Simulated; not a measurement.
Geometry relaxation, with input and output: Cu16O3 (part 1 of 5)

- system: Cu16O3 (slab, 19 atoms in the cell)
- method: DFT PBE+D3(BJ), scalar-relativistic, plane waves, PAW, no spin polarisation

The structure derives from an entry of the Crystallography Open Database. The input holds or restrains some coordinates. It belongs to a series of runs on one base structure; here: 1 O3 a cell, upright, over a bridge Cu-Cu site.

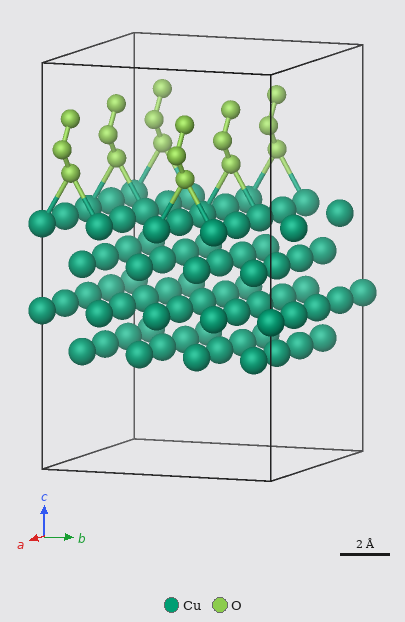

The structure as given in the input (ball-and-stick view of the 2 × 2 repeat of the cell, with the vacuum cut short, seen slightly off an axis). An atom can appear more than once, as a periodic image.

**Input**
```yaml
crystal:
  lattice:
    - [5.0393684365, 0.0, 0.0]
    - [0.0, 5.0393684365, 0.0]
    - [0.0, 0.0, 25.5925573915]
  atoms:
    - { symbol: Cu, position: [0.25, 0.25, 0.3125908785] }
    - { symbol: Cu, position: [0.25, 0.75, 0.3125908785] }
    - { symbol: Cu, position: [0.75, 0.25, 0.3125908785] }
    - { symbol: Cu, position: [0.75, 0.75, 0.3125908785] }
    - { symbol: Cu, position: [0.5, 0.5, 0.3822082197] }
    - { symbol: Cu, position: [0.5, 0.0, 0.3822082197] }
    - { symbol: Cu, position: [0.0, 0.5, 0.3822082197] }
    - { symbol: Cu, position: [0.0, 0.0, 0.3822082197] }
    - { symbol: Cu, position: [0.75, 0.75, 0.4532979833] }
    - { symbol: Cu, position: [0.75, 0.25, 0.4532979833] }
    - { symbol: Cu, position: [0.25, 0.75, 0.4532979833] }
    - { symbol: Cu, position: [0.25, 0.25, 0.4532979833] }
    - { symbol: Cu, position: [0.0, 0.0, 0.5223607446] }
    - { symbol: Cu, position: [0.0, 0.5, 0.5223607446] }
    - { symbol: Cu, position: [0.5, 0.0, 0.5223607446] }
    - { symbol: Cu, position: [0.5, 0.5, 0.5223607446] }
    - { symbol: O, position: [0.0060902908, 0.2489266184, 0.6937973045] }
    - { symbol: O, position: [0.1292252198, 0.2270707257, 0.6467054887] }
    - { symbol: O, position: [0.0, 0.25, 0.6059788046] }
basis:
  ecutwfc: 420
kpoints:
  mp_grid: { grid: [4, 4, 1] }
hamiltonian:
  xc: pbe
  dispersion: d3bj
scf:
  occupations: { method: gaussian, width: 0.1 }
output:
  forces: true
  eigenvalues: true
relax:
  adjacent_minimum: "off"
  f_tol: 0.04
  max_steps: 100
  constraints: [{ sites: [0, 1, 2, 3, 4, 5, 6, 7] }]
efield:
  axis: 3
  dipole_correction: true
  ramp_width: 0.04
```

Hardware: 8 threads of Intel Xeon (Granite Rapids), 32 GiB of memory available, shared host.

Launch command:
```bash
dft run input.yaml --threads 8 --pin off --max-ram 20480MiB --backend cpu --events-out ev --progress --plain --runs-dir out
```

**Output**
```
Engine: dft, x86_64-unknown-linux-gnu
Pseudopotentials: kind: paw
Pseudopotential: Cu, paw, valence charge 19, recommended cutoff 420 eV (normal), Cu.paw
Pseudopotential: O, paw, valence charge 6, recommended cutoff 420 eV (normal), O.paw
Functional definition: PBE
  parameter kappa = 0.804
  parameter beta = 0.06672455060314922
  exchange = pbe_x(kappa = kappa, mu = beta*pi^2/3)
  correlation = pbe_c(beta = beta)
Crystal: 19 atoms, lattice volume = 649.929 Å³
Basis set: ecut = 420 eV, 12729 PW (Γ), exchange–correlation on 72×72×360 points (8 copies of the dense FFT grid, shifted against one another)
Bands: 194, of which v1, the nominal top of the filled ones, is band 161 counted from 1 (160 counted from 0)
Symmetry: 1 space group operations
Space group: P1 (ITA 1), of the structure as read, at distance tolerance 8.7e-5 Å
k-points: 10 of 16 (time reversal used)
Non-local potential: Cu, projectors of the file, l = 0: 3, l = 1: 2, l = 2: 3, l = 3: 1
Non-local potential: O, projectors of the file, l = 0: 2, l = 1: 2, l = 2: 1
PAW form: soft (Blöchl's): semilocal exchange-correlation on the pseudo side does not see the compensation charge
PAW one-centre angular grid: Cu, 590 points (default); XC on 64 Gauss nodes
PAW one-centre angular grid: O, 110 points (default); XC on 64 Gauss nodes
Initial density: superposition of atomic densities (neutral atoms: chi_scale 0, normalization atom), corrected by the library's trained network
Initial wavefunctions: pseudopotential atomic-orbital guess
Functional: x = pbe(κ = 0.804, μ = 0.2195149727645171), c = pbe(β = 0.06672455060314922)
SCF iter   1: F=—  HF=-107698.593895 eV  |F-HF|=—  |Δ(HF+E_count)|=         —  Δρ=9.27e-3  dr2=2.06e0  ethr=1.77e-3  p=-0.308 e·Å  D=-8.57e-2 V/Å  ΔV_dip=2.19 eV  dr2_dipole=4.17e-1  V_vac-E_F(+/−)=6.61/4.42 eV  ⟨swp⟩=10.6  Hψ=9446  notcnv=0  defer=117
efield: sawtooth ramp at fractional position 0.9832 (placed from the atoms, in the widest stretch of the axis that holds none; the zero of the levels goes with the place), width 0.0400; the density the first Hamiltonian is built on has a dipole p = -0.308 e·Å; the dipole correction subtracts the counter field D = -8.57e-2 V/Å, which shifts the + side's vacuum level by +2.19 eV against the − side's; the planar-averaged density in the ramp window peaks in size at 4.1e-5 e/Å³
preconditioner: auto → LDOS  [metal: Δε(μ)=0.028 eV  Ē_g=8.872 eV  σ=0.100 eV  W_gap=0.16  n_scr=138 (ndim 8)  ℏωp=20.3 eV  f_vac=0.627  D(μ)=12.20/eV (n_scr^D=78)  β→1.0]
SCF iter   2: F=—  HF=-107698.473772 eV  |F-HF|=—  |Δ(HF+E_count)|=   1.20e-1  Δρ=5.21e-3  dr2=2.10e-1  ethr=6.41e-4  p=-0.307 e·Å  D=-8.54e-2 V/Å  ΔV_dip=2.19 eV  dr2_dipole=3.56e-2  V_vac-E_F(+/−)=6.73/4.54 eV  ⟨swp⟩=2.0  Hψ=2354  notcnv=0  defer=233
SCF iter   3: F=—  HF=-107698.518584 eV  |F-HF|=—  |Δ(HF+E_count)|=   4.48e-2  Δρ=4.03e-3  dr2=8.38e-2  ethr=6.53e-5  p=-0.324 e·Å  D=-9.03e-2 V/Å  ΔV_dip=2.31 eV  dr2_dipole=2.89e-3  V_vac-E_F(+/−)=6.79/4.48 eV  ⟨swp⟩=2.0  Hψ=2704  notcnv=0  defer=233
SCF iter   4: F=—  HF=-107698.517206 eV  |F-HF|=—  |Δ(HF+E_count)|=   1.38e-3  Δρ=3.60e-3  dr2=6.62e-2  ethr=2.60e-5  p=-0.317 e·Å  D=-8.82e-2 V/Å  ΔV_dip=2.26 eV  dr2_dipole=1.77e-4  V_vac-E_F(+/−)=6.79/4.53 eV  ⟨swp⟩=2.3  Hψ=2622  notcnv=0  defer=233
SCF iter   5: F=—  HF=-107698.512713 eV  |F-HF|=—  |Δ(HF+E_count)|=   4.49e-3  Δρ=1.37e-3  dr2=9.23e-3  ethr=2.05e-5  p=-0.322 e·Å  D=-8.96e-2 V/Å  ΔV_dip=2.29 eV  dr2_dipole=3.34e-4  V_vac-E_F(+/−)=6.82/4.53 eV  ⟨swp⟩=2.0  Hψ=2512  notcnv=0  defer=233
SCF iter   6: F=—  HF=-107698.512866 eV  |F-HF|=—  |Δ(HF+E_count)|=   1.53e-4  Δρ=8.91e-4  dr2=3.53e-3  ethr=2.87e-6  p=-0.325 e·Å  D=-9.04e-2 V/Å  ΔV_dip=2.31 eV  dr2_dipole=2.25e-4  V_vac-E_F(+/−)=6.84/4.53 eV  ⟨swp⟩=2.1  Hψ=2745  notcnv=0  defer=220
SCF iter   7: F=—  HF=-107698.514763 eV  |F-HF|=—  |Δ(HF+E_count)|=   1.90e-3  Δρ=6.07e-4  dr2=1.87e-3  ethr=1.10e-6  p=-0.325 e·Å  D=-9.05e-2 V/Å  ΔV_dip=2.32 eV  dr2_dipole=3.33e-5  V_vac-E_F(+/−)=6.85/4.53 eV  ⟨swp⟩=2.0  Hψ=2686  notcnv=0  defer=220
SCF iter   8: F=—  HF=-107698.516341 eV  |F-HF|=—  |Δ(HF+E_count)|=   1.58e-3  Δρ=4.33e-4  dr2=8.62e-4  ethr=5.81e-7  p=-0.326 e·Å  D=-9.07e-2 V/Å  ΔV_dip=2.32 eV  dr2_dipole=2.46e-11  V_vac-E_F(+/−)=6.84/4.52 eV  ⟨swp⟩=2.0  Hψ=2653  notcnv=0  defer=220
SCF iter   9: F=—  HF=-107698.516310 eV  |F-HF|=—  |Δ(HF+E_count)|=   3.11e-5  Δρ=2.32e-4  dr2=2.49e-4  ethr=2.68e-7  p=-0.326 e·Å  D=-9.08e-2 V/Å  ΔV_dip=2.32 eV  dr2_dipole=5.97e-6  V_vac-E_F(+/−)=6.85/4.52 eV  ⟨swp⟩=2.0  Hψ=2706  notcnv=0  defer=218
SCF iter  10: F=—  HF=-107698.516398 eV  |F-HF|=—  |Δ(HF+E_count)|=   8.73e-5  Δρ=1.44e-4  dr2=8.68e-5  ethr=7.74e-8  p=-0.326 e·Å  D=-9.08e-2 V/Å  ΔV_dip=2.32 eV  dr2_dipole=1.06e-6  V_vac-E_F(+/−)=6.85/4.52 eV  ⟨swp⟩=2.0  Hψ=2760  notcnv=0  defer=206
SCF iter  11: F=—  HF=-107698.516474 eV  |F-HF|=—  |Δ(HF+E_count)|=   7.69e-5  Δρ=9.68e-5  dr2=4.82e-5  ethr=1.24e-8  p=-0.326 e·Å  D=-9.08e-2 V/Å  ΔV_dip=2.32 eV  dr2_dipole=5.77e-6  V_vac-E_F(+/−)=6.85/4.52 eV  ⟨swp⟩=20.0  Hψ=11806  notcnv=0
SCF iter  12: F=-107698.516487 eV  HF=-107698.516481 eV  |F-HF|=5.87e-6  |Δ(HF+E_count)|=   6.16e-6  Δρ=3.73e-5  dr2=9.83e-6  ethr=1.24e-8  p=-0.326 e·Å  D=-9.08e-2 V/Å  ΔV_dip=2.32 eV  dr2_dipole=6.52e-7  V_vac-E_F(+/−)=6.85/4.52 eV  ⟨swp⟩=8.7  Hψ=7619  notcnv=0
SCF 1 converged in 12 iterations: F = -107698.516487 eV  dr2 = 9.83e-6
  greatest PAW one-centre occupation: 1.000 electrons in one spin orbital (limit 2), on the Cu atom at site 13 (counted from 0), in its partial waves of l = 0
relax step   1: F+E_penalty+E_count = -107698.51648653 eV  Δ(F+E_penalty+E_count) = +0.000e0 eV  max|allowed force component| = 4.492e0 eV/Å  Δτ_max = 0.0000 Å  (12 SCF iters, dr2 threshold 4.00e-5 eV, accepted)
Initial density: handed on by an earlier stage of this run
Initial wavefunctions: those handed on with the density
iter 1 solved again at ethr=1.77e-3 eV; its pass at ethr=3.10e-3 eV (dr2=5.71e0 eV) is discarded
SCF iter   1: F=—  HF=-107698.903744 eV  |F-HF|=—  |Δ(HF+E_count)|=         —  Δρ=2.55e-2  dr2=5.74e0  ethr=1.77e-3  p=-0.326 e·Å  D=-9.08e-2 V/Å  ΔV_dip=2.32 eV  dr2_dipole=2.03e0  V_vac-E_F(+/−)=6.91/4.58 eV  ⟨swp⟩=1.5  Hψ=6385  notcnv=0  defer=178
efield: sawtooth ramp at fractional position 0.9832 (handed on by an earlier solve), width 0.0400; the density the first Hamiltonian is built on has a dipole p = -0.326 e·Å; the dipole correction subtracts the counter field D = -9.08e-2 V/Å, which shifts the + side's vacuum level by +2.32 eV against the − side's; the planar-averaged density in the ramp window peaks in size at 2.8e-5 e/Å³
preconditioner: auto → LDOS  [metal: Δε(μ)=0.021 eV  Ē_g=8.900 eV  σ=0.100 eV  W_gap=0.12  n_scr=138 (ndim 8)  ℏωp=20.3 eV  f_vac=0.627  D(μ)=12.59/eV (n_scr^D=78)  β→1.0]
SCF iter   2: F=—  HF=-107698.608274 eV  |F-HF|=—  |Δ(HF+E_count)|=   2.95e-1  Δρ=6.49e-3  dr2=1.18e-1  ethr=1.77e-3  p=-0.327 e·Å  D=-9.11e-2 V/Å  ΔV_dip=2.33 eV  dr2_dipole=7.89e-4  V_vac-E_F(+/−)=6.86/4.53 eV  ⟨swp⟩=2.0  Hψ=2704  notcnv=0  defer=178
SCF iter   3: F=—  HF=-107698.779939 eV  |F-HF|=—  |Δ(HF+E_count)|=   1.72e-1  Δρ=4.83e-3  dr2=1.60e-1  ethr=3.65e-5  p=-0.324 e·Å  D=-9.02e-2 V/Å  ΔV_dip=2.31 eV  dr2_dipole=2.24e-2  V_vac-E_F(+/−)=6.83/4.52 eV  ⟨swp⟩=3.0  Hψ=3568  notcnv=0  defer=230
SCF iter   4: F=—  HF=-107698.784687 eV  |F-HF|=—  |Δ(HF+E_count)|=   4.75e-3  Δρ=4.44e-3  dr2=8.63e-2  ethr=3.65e-5  p=-0.322 e·Å  D=-8.97e-2 V/Å  ΔV_dip=2.30 eV  dr2_dipole=3.57e-3  V_vac-E_F(+/−)=6.83/4.54 eV  ⟨swp⟩=2.0  Hψ=3036  notcnv=0  defer=239
SCF iter   5: F=—  HF=-107698.775636 eV  |F-HF|=—  |Δ(HF+E_count)|=   9.05e-3  Δρ=2.39e-3  dr2=2.89e-2  ethr=2.68e-5  p=-0.323 e·Å  D=-9.00e-2 V/Å  ΔV_dip=2.30 eV  dr2_dipole=7.25e-4  V_vac-E_F(+/−)=6.83/4.52 eV  ⟨swp⟩=2.0  Hψ=2885  notcnv=0  defer=250
SCF iter   6: F=—  HF=-107698.783521 eV  |F-HF|=—  |Δ(HF+E_count)|=   7.89e-3  Δρ=1.68e-3  dr2=1.35e-2  ethr=8.99e-6  p=-0.322 e·Å  D=-8.97e-2 V/Å  ΔV_dip=2.30 eV  dr2_dipole=6.93e-4  V_vac-E_F(+/−)=6.82/4.52 eV  ⟨swp⟩=2.0  Hψ=2646  notcnv=0  defer=250
SCF iter   7: F=—  HF=-107698.782046 eV  |F-HF|=—  |Δ(HF+E_count)|=   1.48e-3  Δρ=1.09e-3  dr2=6.43e-3  ethr=4.20e-6  p=-0.322 e·Å  D=-8.95e-2 V/Å  ΔV_dip=2.29 eV  dr2_dipole=6.94e-4  V_vac-E_F(+/−)=6.81/4.52 eV  ⟨swp⟩=2.0  Hψ=2603  notcnv=0  defer=250
SCF iter   8: F=—  HF=-107698.783454 eV  |F-HF|=—  |Δ(HF+E_count)|=   1.41e-3  Δρ=7.82e-4  dr2=3.54e-3  ethr=2.00e-6  p=-0.321 e·Å  D=-8.93e-2 V/Å  ΔV_dip=2.29 eV  dr2_dipole=4.40e-4  V_vac-E_F(+/−)=6.81/4.52 eV  ⟨swp⟩=2.0  Hψ=2645  notcnv=0  defer=250
SCF iter   9: F=—  HF=-107698.784227 eV  |F-HF|=—  |Δ(HF+E_count)|=   7.73e-4  Δρ=5.08e-4  dr2=1.25e-3  ethr=1.10e-6  p=-0.320 e·Å  D=-8.91e-2 V/Å  ΔV_dip=2.28 eV  dr2_dipole=3.43e-6  V_vac-E_F(+/−)=6.80/4.52 eV  ⟨swp⟩=2.0  Hψ=2693  notcnv=0  defer=249
SCF iter  10: F=—  HF=-107698.784402 eV  |F-HF|=—  |Δ(HF+E_count)|=   1.75e-4  Δρ=3.01e-4  dr2=5.89e-4  ethr=3.87e-7  p=-0.320 e·Å  D=-8.91e-2 V/Å  ΔV_dip=2.28 eV  dr2_dipole=1.39e-5  V_vac-E_F(+/−)=6.80/4.52 eV  ⟨swp⟩=2.0  Hψ=2636  notcnv=0  defer=249
SCF iter  11: F=—  HF=-107698.784520 eV  |F-HF|=—  |Δ(HF+E_count)|=   1.18e-4  Δρ=1.77e-4  dr2=2.04e-4  ethr=1.83e-7  p=-0.320 e·Å  D=-8.90e-2 V/Å  ΔV_dip=2.28 eV  dr2_dipole=2.42e-6  V_vac-E_F(+/−)=6.80/4.52 eV  ⟨swp⟩=2.0  Hψ=2624  notcnv=0  defer=249
SCF iter  12: F=—  HF=-107698.784609 eV  |F-HF|=—  |Δ(HF+E_count)|=   8.84e-5  Δρ=1.16e-4  dr2=6.46e-5  ethr=3.11e-8  p=-0.320 e·Å  D=-8.90e-2 V/Å  ΔV_dip=2.28 eV  dr2_dipole=7.72e-8  V_vac-E_F(+/−)=6.80/4.52 eV  ⟨swp⟩=14.4  Hψ=10072  notcnv=0
SCF iter  13: F=-107698.784662 eV  HF=-107698.784663 eV  |F-HF|=7.73e-7  |Δ(HF+E_count)|=   5.43e-5  Δρ=7.45e-5  dr2=2.15e-5  ethr=2.01e-8  p=-0.320 e·Å  D=-8.90e-2 V/Å  ΔV_dip=2.28 eV  dr2_dipole=4.83e-7  V_vac-E_F(+/−)=6.80/4.52 eV  ⟨swp⟩=9.5  Hψ=7064  notcnv=0
SCF 2 converged in 13 iterations: F = -107698.784662 eV  dr2 = 2.15e-5
[... from here on the iterations of each SCF are left out, up to the last one ...]
relax step   2: F+E_penalty+E_count = -107698.78466201 eV  Δ(F+E_penalty+E_count) = -2.682e-1 eV  max|allowed force component| = 3.443e0 eV/Å  Δτ_max = 0.1660 Å  (13 SCF iters, dr2 threshold 1.00e-4 eV, accepted)
[... from here on the SCF iterations and repeated set-up lines of each step are left out, up to the last step ...]
SCF 3 converged in 12 iterations: F = -107699.181498 eV  dr2 = 4.56e-5
relax step   3: F+E_penalty+E_count = -107699.18149849 eV  Δ(F+E_penalty+E_count) = -3.968e-1 eV  max|allowed force component| = 2.106e0 eV/Å  Δτ_max = 0.1920 Å  (12 SCF iters, dr2 threshold 1.00e-4 eV, accepted)
SCF 4 converged in 14 iterations: F = -107699.583992 eV  dr2 = 4.48e-5
relax step   4: F+E_penalty+E_count = -107699.58399213 eV  Δ(F+E_penalty+E_count) = -4.025e-1 eV  max|allowed force component| = 1.860e0 eV/Å  Δτ_max = 0.1945 Å  (14 SCF iters, dr2 threshold 1.00e-4 eV, accepted)
SCF 5 converged in 14 iterations: F = -107699.918487 eV  dr2 = 1.31e-5
relax step   5: F+E_penalty+E_count = -107699.91848667 eV  Δ(F+E_penalty+E_count) = -3.345e-1 eV  max|allowed force component| = 9.496e-1 eV/Å  Δτ_max = 0.1964 Å  (14 SCF iters, dr2 threshold 1.00e-4 eV, accepted)
SCF 6 converged in 13 iterations: F = -107700.071378 eV  dr2 = 4.55e-5
relax step   6: F+E_penalty+E_count = -107700.07137784 eV  Δ(F+E_penalty+E_count) = -1.529e-1 eV  max|allowed force component| = 6.213e-1 eV/Å  Δτ_max = 0.2000 Å  (13 SCF iters, dr2 threshold 1.00e-4 eV, accepted)
SCF 7 converged in 12 iterations: F = -107700.162457 eV  dr2 = 4.10e-5
relax step   7: F+E_penalty+E_count = -107700.16245719 eV  Δ(F+E_penalty+E_count) = -9.108e-2 eV  max|allowed force component| = 7.252e-1 eV/Å  Δτ_max = 0.1948 Å  (12 SCF iters, dr2 threshold 1.00e-4 eV, accepted)
SCF 8 converged in 14 iterations: F = -107700.319945 eV  dr2 = 8.74e-5
relax step   8: F+E_penalty+E_count = -107700.31994540 eV  Δ(F+E_penalty+E_count) = -1.575e-1 eV  max|allowed force component| = 7.713e-1 eV/Å  Δτ_max = 0.1958 Å  (14 SCF iters, dr2 threshold 1.00e-4 eV, accepted)
SCF 9 converged in 13 iterations: F = -107700.512288 eV  dr2 = 3.63e-5
relax step   9: F+E_penalty+E_count = -107700.51228766 eV  Δ(F+E_penalty+E_count) = -1.923e-1 eV  max|allowed force component| = 7.261e-1 eV/Å  Δτ_max = 0.1953 Å  (13 SCF iters, dr2 threshold 1.00e-4 eV, accepted)
SCF 10 converged in 15 iterations: F = -107700.687753 eV  dr2 = 1.39e-5
relax step  10: F+E_penalty+E_count = -107700.68775301 eV  Δ(F+E_penalty+E_count) = -1.755e-1 eV  max|allowed force component| = 4.360e-1 eV/Å  Δτ_max = 0.2000 Å  (15 SCF iters, dr2 threshold 1.00e-4 eV, accepted)
SCF 11 converged in 16 iterations: F = -107700.755668 eV  dr2 = 8.24e-6
relax step  11: F+E_penalty+E_count = -107700.75566772 eV  Δ(F+E_penalty+E_count) = -6.791e-2 eV  max|allowed force component| = 2.183e-1 eV/Å  Δτ_max = 0.2000 Å  (16 SCF iters, dr2 threshold 6.86e-5 eV, accepted)
SCF 12 converged in 16 iterations: F = -107700.805750 eV  dr2 = 4.56e-6
relax step  12: F+E_penalty+E_count = -107700.80574969 eV  Δ(F+E_penalty+E_count) = -5.008e-2 eV  max|allowed force component| = 2.676e-1 eV/Å  Δτ_max = 0.1967 Å  (16 SCF iters, dr2 threshold 1.20e-5 eV, accepted)
SCF 13 converged in 16 iterations: F = -107700.858868 eV  dr2 = 9.59e-6
relax step  13: F+E_penalty+E_count = -107700.85886847 eV  Δ(F+E_penalty+E_count) = -5.312e-2 eV  max|allowed force component| = 1.679e-1 eV/Å  Δτ_max = 0.1951 Å  (16 SCF iters, dr2 threshold 1.80e-5 eV, accepted)
SCF 14 converged in 16 iterations: F = -107700.921936 eV  dr2 = 8.55e-6
relax step  14: F+E_penalty+E_count = -107700.92193552 eV  Δ(F+E_penalty+E_count) = -6.307e-2 eV  max|allowed force component| = 1.942e-1 eV/Å  Δτ_max = 0.1950 Å  (16 SCF iters, dr2 threshold 1.11e-5 eV, accepted)
SCF 15 converged in 15 iterations: F = -107700.984970 eV  dr2 = 1.23e-5
```
